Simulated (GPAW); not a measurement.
## Electronic structure of ZrS in real space

Input

```
from ase import Atoms
from ase.dft.bandgap import bandgap
from ase.io import write
from ase.units import Bohr, GPa
from gpaw import GPAW, PW
from gpaw.elf import elf_from_dft_calculation

atoms = Atoms(['Zr', 'S'],
              cell=[[0.0, 2.625, 2.625],
                    [2.625, 0.0, 2.625],
                    [2.625, 2.625, 0.0]],
              scaled_positions=[[0.0, 0.0, 0.0],
                                [0.5, 0.5, 0.5]],
              pbc=True)

calc = GPAW(mode=PW(600),
            xc='PBE',
            kpts={'size': (9, 9, 9), 'gamma': True},
            occupations={'name': 'methfessel-paxton', 'order': 0, 'width': 0.022},
            nbands=19,
            convergence={'density': 1e-05, 'energy': 1e-05},
            maxiter=150,
            txt='gpaw.txt')
atoms.calc = calc
energy = atoms.get_potential_energy()
forces = atoms.get_forces()
stress = atoms.get_stress()
calc.write('gs.gpw')
write('result.traj', atoms)
print(f'Energy: {energy:.6f} eV')
print('Forces (eV/A):')
print(forces.round(4))
print('Stress (GPa):', (stress / GPa).round(3))
print('Fermi level:', round(calc.get_fermi_level(), 4), 'eV')
print(f'Gap: {bandgap(calc)[0]:.4f} eV, direct: {bandgap(calc, direct=True)[0]:.4f} eV')

# fields on the real-space grid
write('density.cube', atoms, data=calc.get_pseudo_density() * Bohr**3)
write('potential.cube', atoms, data=calc.get_electrostatic_potential())
write('elf.cube', atoms, data=elf_from_dft_calculation(calc).data)
```

Run with:

```sh
OMP_NUM_THREADS=1 python run.py
```

Below, planes, directions and counts refer to the conventional cell (a = 5.25 Å, b = 5.25 Å, c = 5.25 Å, α = 90.00°, β = 90.00°, γ = 90.00°).

Space group Fm-3m; computed pressure about −2 GPa in this cell.

The calculation used Kohn-Sham DFT of a periodic cell, PBE, GPAW PAW data sets (gpaw-data 1.2.1) in GPAW.

In a PAW calculation such maps are meaningful between the atoms, not at the nuclei.

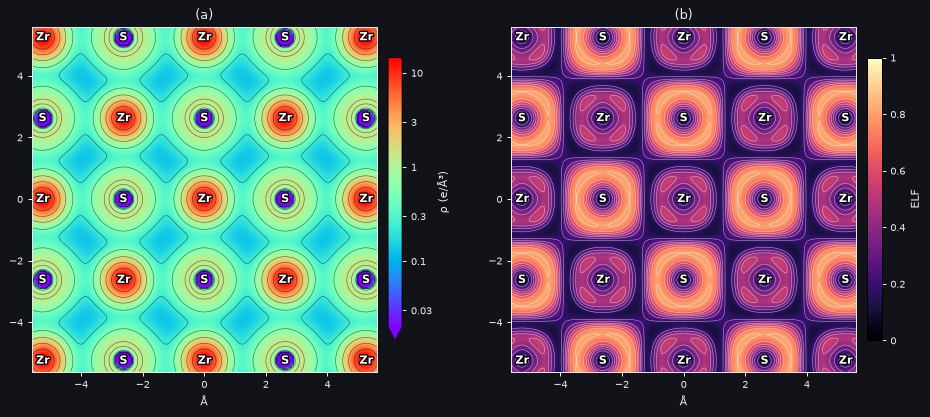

Figure 1. (a) valence pseudo-density; (b) electron localisation function on the (001) plane of the conventional cell.

Question: Describe what can be read from this map.

Answer: Atoms in the plane: Zr and S.
Zr–S (2.62 Å): ρ at the midpoint is about 0.34 e/Å³; the ELF peaks at about 0.80 in the valence shell of S, 0.9 Å from its nucleus, and is about 0.25 at the midpoint; no localised pair shows between them.
Between the atoms the lowest density in this plane is 0.13 e/Å³.
The features right at Zr lie inside the PAW spheres, where the map follows smoothed inner orbitals and isn't to be read closely.

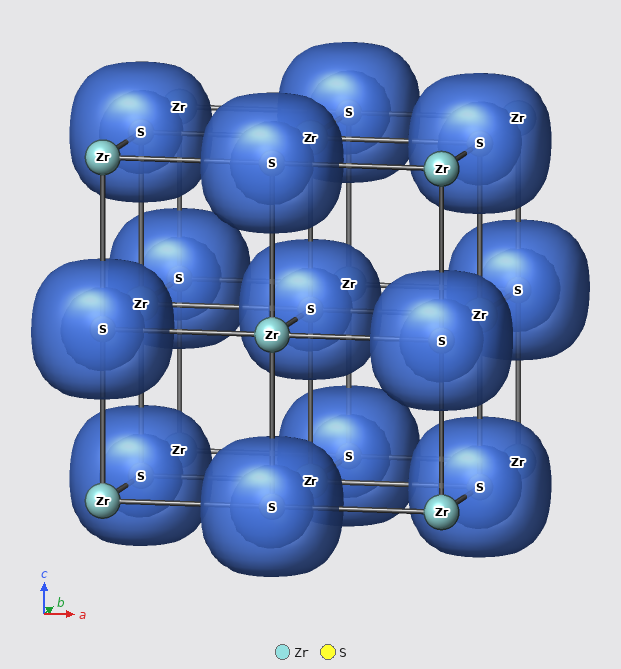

Figure 2. Isosurface of the electron localisation function at 0.7 (blue), seen slightly off an axis. Core shells and regions of very low density are left out. Sticks mark near contacts.

Question: Where are the electrons localised?

Answer: The ELF exceeds this value in four regions wrapped around S (the valence shell of each), counted in one cell of 8 atoms. Any copies at cell faces, edges or corners count once.

The PBE single point behind this (2 atoms in its input) took 15 s of wall time on one thread of Arm Neoverse V2. The host was shared with other jobs, which can slow a run.
